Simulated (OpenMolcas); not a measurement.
# Multiconfigurational calculation for Ni²⁺

- system: Ni²⁺, among 8 point charges of −1.6 e at 1.82 Å, cube (Oh), whose field is part of the energies.
- method: state-averaged CASSCF, active space 8 electrons in the shell 3d, basis ANO-RCC-VTZP, DKH2 scalar Hamiltonian, spin-orbit coupling by RASSI with atomic mean-field integrals (OpenMolcas)

## Key numbers

- outcome: converged
- energy of the lowest spin-free term: −1525.68036 hartree
- energy of the lowest spin-orbit level: −1525.68496 hartree
- largest spread among components of a term: 0.0 cm⁻¹
- hardware: 1 thread of AMD EPYC (Zen 5), 64 GiB of memory available, shared host
- wall time: 3.6 s

## Remarks

Without dynamic correlation the splittings between terms come out too large, often by 20 to 50 %. Limits: point charges lack covalency, field too small at true ligand charges.

## Input
```
&GATEWAY
Coord
1

Ni 0.0 0.0 0.0
Basis=ANO-RCC-VTZP
Group=XYZ
NoMove
AngMom=0.0 0.0 0.0
AMFI
XField
4 Angstrom 0
1.050777 1.050777 1.050777 -1.600000
1.050777 1.050777 -1.050777 -1.600000
1.050777 -1.050777 1.050777 -1.600000
1.050777 -1.050777 -1.050777 -1.600000
&SEWARD
&RASSCF
FileOrb=start.orb
Symmetry=1
Spin=3
nActEl=8 0 0
Inactive=3 6
Ras2=5 0
CIRoot=10 10 1
SDav=10
CIMx=300
Iter=120 100
PrWF=0.3
OrbListing=Nothing
MaxOrb=0
SupSym
1
15 4 5 6 7 8 12 13 14 15 16 17 18 19 20 21
0
>>> COPY $Project.JobIph JOB001
&RASSCF
FileOrb=start.orb
Symmetry=1
Spin=1
nActEl=8 0 0
Inactive=3 6
Ras2=5 0
CIRoot=15 15 1
SDav=15
CIMx=300
Iter=120 100
PrWF=0.3
OrbListing=Nothing
MaxOrb=0
SupSym
1
15 4 5 6 7 8 12 13 14 15 16 17 18 19 20 21
0
>>> COPY $Project.JobIph JOB002
&RASSI
NrOfJobIphs=2 10 15
1 2 3 4 5 6 7 8 9 10
1 2 3 4 5 6 7 8 9 10 11 12 13 14 15
IphNames
JOB001
JOB002
EJob
SpinOrbit
DIPRint=1.0
SOCoupling=1000.0
Subsets=2
Property=9
'ANGMOM' 1 'ANGMOM' 2 'ANGMOM' 3 'MLTPL  1' 1 'MLTPL  1' 2 'MLTPL  1' 3
'AMFI' 1 'AMFI' 2 'AMFI' 3
SOProperty=3
'ANGMOM' 1 'ANGMOM' 2 'ANGMOM' 3
```

The file start.orb holds starting orbitals from an earlier step. A driver script formed the levels outside the program, from RASSI's spin-orbit matrix and the active-space energies, averaged over the components of each term or state.

Command:
```bash
OMP_NUM_THREADS=1 MOLCAS_MEM=1689 MOLCAS_PROJECT=a pymolcas a.inp > a.log  # once for each step of the input, in one work folder
```

## The program's output (extracts)
```
--- SEWARD ---
Basis set label: NI.ANO-RCC...6S5P3D2F1G.

      Electronic valence basis set:
      ------------------
      Associated Effective Charge  28.000000 au
      Associated Actual Charge     28.000000 au
      Nuclear Model: Point charge

      Shell  nPrim  nBasis  Cartesian Spherical Contaminant
         s      21       6        X
         p      15       5        X
         d      10       3                 X
         f       6       2                 X
         g       4       1                 X
                  Relativistic Douglas-Kroll-Hess integrals:
                    - DKH order of Hamiltonian: 2
                    - DKH order of Properties : 0
                  Atomic mean-field integrals
--- RASSCF ---
Wave function specifications:
      -----------------------------

      Number of closed shell electrons          18
      Number of electrons in active shells       8
      Max number of holes in RAS1 space          0
      Max nr of electrons in RAS3 space          0
      Number of inactive orbitals                9
      Number of active orbitals                  5
      Number of secondary orbitals              45
      Spin quantum number                      1.0
      State symmetry                             1
Orbital specifications:
      -----------------------

      Symmetry species                           1   2
                                                ag  au
      Frozen orbitals                            0   0
      Inactive orbitals                          3   6
      Active orbitals                            5   0
      RAS1 orbitals                              0   0
      RAS2 orbitals                              5   0
      RAS3 orbitals                              0   0
      Secondary orbitals                        22  23
      Deleted orbitals                           0   0
      Number of basis functions                 30  29
      Number of CSFs                            10
      Number of root(s) required                10
      Iter CI   SX   CI       RASSCF       Energy    max ROT     max BLB   max BLB  Level Ln srch  Step   QN
          iter iter root      energy       change     param      element    value   shift minimum  type update
 Nr of preliminary CI iterations:   1
      Total energies have been shifted. Add                -1000.00 au
        1   1   11    0  -525.54557395    0.00E+00   1.08E-01*   4  12 1  3.16E-01*  0.00   0.00    SX    NO
        2   1   12    0  -525.58883373   -4.33E-02*  8.40E-02    5  11 2  2.69E-01*  0.00   0.00    SX    NO
        3   1   11    0  -525.59183056   -3.00E-03* -7.28E-02    4  10 2 -2.40E-01*  0.00   0.00    SX    NO
        4   1   12    0  -525.60012530   -8.29E-03*  7.23E-02    6  12 2  2.28E-01*  0.00   0.00    SX    NO
        5   1   11    0  -525.60071237   -5.87E-04*  3.12E-02    4  10 2 -2.19E-01*  0.00   0.51    LS   YES
        6   1   11    0  -525.64001732   -3.93E-02* -6.80E-03    4  12 1  2.61E-02*  0.00   1.15    QN   YES
        7   1   10    0  -525.64072987   -7.13E-04* -8.17E-04    6  14 1 -2.70E-03*  0.00   0.91    QN   YES
        8   1    7    0  -525.64073827   -8.39E-06*  2.83E-05    4  12 1  8.72E-05   0.00   1.00    QN   YES
        9   1    6    0  -525.64073828   -1.39E-08* -1.43E-05    4  12 1  2.41E-05   0.00   1.41    QN   YES
       10   1    3    0  -525.64073828   -1.37E-09   1.59E-07    4  10 2 -7.98E-07   0.00   1.00    QN   YES
      Convergence after 10 iterations
       11   1    3    0  -525.64073828   -2.27E-12   1.59E-07    8  16 1 -1.89E-07   0.00   1.00    QN   YES
      Natural orbitals and occupation numbers for root  1
      sym 1:   2.000000   1.017210   1.017210   1.982790   1.982790
      Natural orbitals and occupation numbers for root  2
      sym 1:   1.027487   2.000000   1.972513   1.027487   1.972513
      Natural orbitals and occupation numbers for root  3
      sym 1:   1.032021   2.000000   1.967979   1.967979   1.032021
::    RASSCF root number  1 Total energy:  -1525.68036042
::    RASSCF root number  2 Total energy:  -1525.68036042
::    RASSCF root number  3 Total energy:  -1525.68036042
::    RASSCF root number  4 Total energy:  -1525.66361780
::    RASSCF root number  5 Total energy:  -1525.66361780
::    RASSCF root number  6 Total energy:  -1525.66361780
::    RASSCF root number  7 Total energy:  -1525.64277915
::    RASSCF root number  8 Total energy:  -1525.57755634
::    RASSCF root number  9 Total energy:  -1525.57755634
::    RASSCF root number 10 Total energy:  -1525.57755634
--- RASSCF ---
Wave function specifications:
      -----------------------------

      Number of closed shell electrons          18
      Number of electrons in active shells       8
      Max number of holes in RAS1 space          0
      Max nr of electrons in RAS3 space          0
      Number of inactive orbitals                9
      Number of active orbitals                  5
      Number of secondary orbitals              45
      Spin quantum number                      0.0
      State symmetry                             1
Orbital specifications:
      -----------------------

      Symmetry species                           1   2
                                                ag  au
      Frozen orbitals                            0   0
      Inactive orbitals                          3   6
      Active orbitals                            5   0
      RAS1 orbitals                              0   0
      RAS2 orbitals                              5   0
      RAS3 orbitals                              0   0
      Secondary orbitals                        22  23
      Deleted orbitals                           0   0
      Number of basis functions                 30  29
      Number of CSFs                            15
      Number of root(s) required                15
      Iter CI   SX   CI       RASSCF       Energy    max ROT     max BLB   max BLB  Level Ln srch  Step   QN
          iter iter root      energy       change     param      element    value   shift minimum  type update
 Nr of preliminary CI iterations:   1
      Total energies have been shifted. Add                -1000.00 au
        1   1    7    0  -525.55441939    0.00E+00  -4.77E-03    4  12 1 -1.00E-02*  0.00   0.00    SX    NO
        2   1   11    0  -525.55451007   -9.07E-05*  3.04E-03    6  10 2 -1.14E-02*  0.00   0.00    SX    NO
        3   1   11    0  -525.55450703    3.04E-06*  3.25E-03    6  10 2  1.02E-02*  0.00   0.00    SX    NO
        4   1   11    0  -525.55450167    5.36E-06*  3.31E-03    6  10 2 -1.07E-02*  0.00   0.00    SX    NO
        5   1   11    0  -525.55449677    4.90E-06* -2.36E-03    6  10 2  1.10E-02*  0.00   0.49    SX   YES
        6   1   10    0  -525.55458150   -8.47E-05*  6.76E-04    6  10 2 -4.43E-03*  0.00   0.71    QN   YES
        7   1    7    0  -525.55459809   -1.66E-05* -5.39E-06    6  10 2 -2.17E-05   0.00   1.01    QN   YES
        8   1    2    0  -525.55459809   -5.76E-10  -9.24E-08    1  10 2  7.50E-07   0.00   1.00    QN   YES
      Convergence after  8 iterations
        9   1    2    0  -525.55459809    0.00E+00  -9.24E-08    6  19 1  1.72E-07   0.00   1.00    QN   YES
      Natural orbitals and occupation numbers for root  1
      sym 1:   1.357614   1.351360   1.999995   1.641848   1.649183
      Natural orbitals and occupation numbers for root  2
      sym 1:   1.350068   1.640351   1.999990   1.358891   1.650701
      Natural orbitals and occupation numbers for root  3
      sym 1:   1.627337   1.372726   1.626364   1.373574   2.000000
::    RASSCF root number  1 Total energy:  -1525.59949832
::    RASSCF root number  2 Total energy:  -1525.59949832
::    RASSCF root number  3 Total energy:  -1525.59949832
::    RASSCF root number  4 Total energy:  -1525.59409920
::    RASSCF root number  5 Total energy:  -1525.59409920
::    RASSCF root number  6 Total energy:  -1525.55653409
::    RASSCF root number  7 Total energy:  -1525.55653409
::    RASSCF root number  8 Total energy:  -1525.55653409
::    RASSCF root number  9 Total energy:  -1525.54892109
::    RASSCF root number 10 Total energy:  -1525.54892109
::    RASSCF root number 11 Total energy:  -1525.54892109
::    RASSCF root number 12 Total energy:  -1525.54617237
::    RASSCF root number 13 Total energy:  -1525.54410350
::    RASSCF root number 14 Total energy:  -1525.54410350
::    RASSCF root number 15 Total energy:  -1525.38153306
--- RASSI ---
SPIN-FREE ENERGIES:
  (Shifted by EMIN (a.u.) =      -1525.6803604175)

 SF State       Relative EMIN(au)   Rel lowest level(eV)    D:o, cm**(-1)      L_eff

     1             0.0000000000        0.0000000000              0.0000         3.0
     2             0.0000000000        0.0000000000              0.0000         3.0
     3             0.0000000000        0.0000000000              0.0000         3.0
     4             0.0167426179        0.4555898437           3674.5799         3.0
     5             0.0167426179        0.4555898437           3674.5799         3.0
     6             0.0167426179        0.4555898437           3674.5799         3.0
     7             0.0375812659        1.0226383426           8248.1345         3.0
    11             0.0808621024        2.2003699011          17747.1801         2.1
    12             0.0808621024        2.2003699011          17747.1801         2.1
    13             0.0808621024        2.2003699011          17747.1801         2.1
    14             0.0862612178        2.3472873157          18932.1490         2.4
    15             0.0862612178        2.3472873157          18932.1490         2.4
    10             0.1028040825        2.7974415959          22562.8881         1.0
     8             0.1028040825        2.7974415959          22562.8881         1.0
     9             0.1028040825        2.7974415959          22562.8881         1.0
    16             0.1238263258        3.3694859784          27176.7372         3.9
    17             0.1238263258        3.3694859784          27176.7372         3.9
    18             0.1238263258        3.3694859784          27176.7372         3.9
    19             0.1314393243        3.5766462213          28847.5972         4.0
    20             0.1314393243        3.5766462213          28847.5972         4.0
    21             0.1314393243        3.5766462213          28847.5972         4.0
    22             0.1341880431        3.6514426708          29450.8713         4.0
    23             0.1362569182        3.7077396289          29904.9369         3.8
    24             0.1362569182        3.7077396289          29904.9369         3.8
    25             0.2988273601        8.1315067165          65585.0247         0.1
     Dipole printing threshold changed to   1.00000000E+00
Eigenvalues of complex Hamiltonian:
   -----------------------------------
  (Shifted by EMIN (a.u.) =      -1525.6803604175)

 SO State       Relative EMIN(au)   Rel lowest level(eV)    D:o, cm**(-1)     J-value

     1            -0.0046032265        0.0000000000              0.0000         3.2
     2            -0.0027760007        0.0497213460            401.0297         3.1
     3            -0.0027760007        0.0497213460            401.0297         2.6
     4            -0.0027760007        0.0497213460            401.0297         3.3
     5             0.0004676753        0.1379862682           1112.9343         2.7
     6             0.0004676753        0.1379862682           1112.9343         2.7
     7             0.0016353968        0.1697615872           1369.2195         2.4
     8             0.0016353968        0.1697615872           1369.2195         2.4
     9             0.0016353968        0.1697615872           1369.2195         2.4
    10             0.0164109935        0.5718260576           4612.0882         2.5
    11             0.0164109935        0.5718260576           4612.0882         2.7
    12             0.0164109935        0.5718260576           4612.0882         2.5
    13             0.0169664636        0.5869411688           4733.9998         2.6
    14             0.0169664636        0.5869411688           4733.9998         2.5
    15             0.0169664636        0.5869411688           4733.9998         2.5
    16             0.0174503613        0.6001086961           4840.2031         2.2
    17             0.0174503613        0.6001086961           4840.2031         2.2
    18             0.0182808566        0.6227076221           5022.4757         2.4
    19             0.0382558852        1.1662558418           9406.4877         2.3
    20             0.0382558852        1.1662558418           9406.4877         2.3
    21             0.0382558852        1.1662558418           9406.4877         2.3
    22             0.0804569592        2.3146055661          18668.5529         1.2
    23             0.0804569592        2.3146055661          18668.5529         1.8
    24             0.0804569592        2.3146055661          18668.5529         1.8
    25             0.0853030762        2.4464751282          19732.1526         1.5
    26             0.0853030762        2.4464751282          19732.1526         2.1
    27             0.1020894893        2.9032566978          23416.3445         1.8
    28             0.1020894893        2.9032566978          23416.3445         1.0
    29             0.1020894893        2.9032566978          23416.3445         1.8
    30             0.1024230463        2.9123332470          23489.5518         1.9
    31             0.1024230463        2.9123332470          23489.5518         1.2
    32             0.1043007449        2.9634280281          23901.6590         0.7
    33             0.1043007449        2.9634280281          23901.6590         1.0
    34             0.1043007449        2.9634280281          23901.6590         0.6
    35             0.1055119465        2.9963865032          24167.4870         0.1
    36             0.1239504391        3.4981234464          28214.2684         3.3
    37             0.1239504391        3.4981234464          28214.2684         3.1
    38             0.1239504391        3.4981234464          28214.2684         3.0
    39             0.1315120484        3.7038853188          29873.8498         3.8
    40             0.1315120484        3.7038853188          29873.8498         3.8
    41             0.1315120484        3.7038853188          29873.8498         1.6
Weights of the five most important spin-orbit-free states for each spin-orbit state.

 SO State  Total energy (au)           Spin-free states, spin, and weights
 -------------------------------------------------------------------------------------------------------
    1        -0.004603       2 1.0  0.3332    1 1.0  0.3332    3 1.0  0.3332   22 0.0  0.0005    8 1.0  0.0000
    2        -0.002776       2 1.0  0.4662    3 1.0  0.4632    1 1.0  0.0459    6 1.0  0.0130    5 1.0  0.0062
    3        -0.002776       1 1.0  0.4549    3 1.0  0.4327    2 1.0  0.0877    4 1.0  0.0097    5 1.0  0.0080
    4        -0.002776       1 1.0  0.4744    2 1.0  0.4214    3 1.0  0.0794    5 1.0  0.0101    4 1.0  0.0095
    5         0.000468       3 1.0  0.4362    1 1.0  0.2422    2 1.0  0.2250    6 1.0  0.0456    5 1.0  0.0336
    6         0.000468       2 1.0  0.3772    1 1.0  0.3600    3 1.0  0.1661    4 1.0  0.0475    5 1.0  0.0299
    7         0.001635       3 1.0  0.4560    1 1.0  0.2562    2 1.0  0.2530    6 1.0  0.0140    4 1.0  0.0125
    8         0.001635       3 1.0  0.4647    2 1.0  0.3277    1 1.0  0.1727    5 1.0  0.0128    6 1.0  0.0109
    9         0.001635       1 1.0  0.5362    2 1.0  0.3845    3 1.0  0.0444    5 1.0  0.0137    4 1.0  0.0112
   10         0.016411       5 1.0  0.4866    6 1.0  0.4733    4 1.0  0.0155    2 1.0  0.0121    3 1.0  0.0075
   11         0.016411       4 1.0  0.4853    6 1.0  0.4703    5 1.0  0.0198    1 1.0  0.0090    3 1.0  0.0080
   12         0.016411       4 1.0  0.4746    5 1.0  0.4691    6 1.0  0.0318    1 1.0  0.0106    3 1.0  0.0089
```

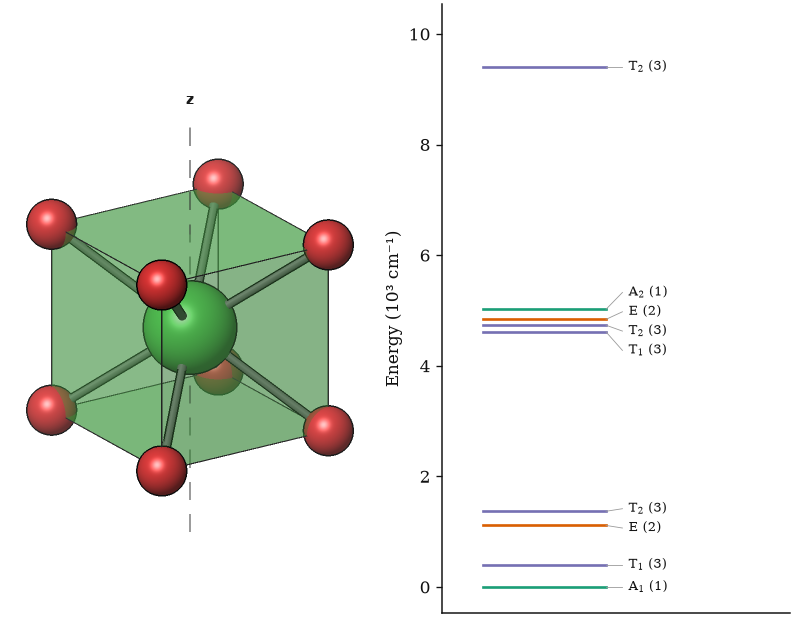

*Ni²⁺ (3d⁸) among 8 point charges of −1.6 e at 1.82 Å, arranged as: cube (Oh), with its levels. Labels give the representation in O, Td, D4 or D3 as the site allows (double group for half-integer spin) where it could be assigned and, in brackets, the degeneracy; spin-free states, where drawn, share the zero of the spin-orbit levels.*

The ground level is A₁, non-degenerate, 100 % from states of spin multiplicity 3. The next level lies at 401 cm⁻¹ (T₁).
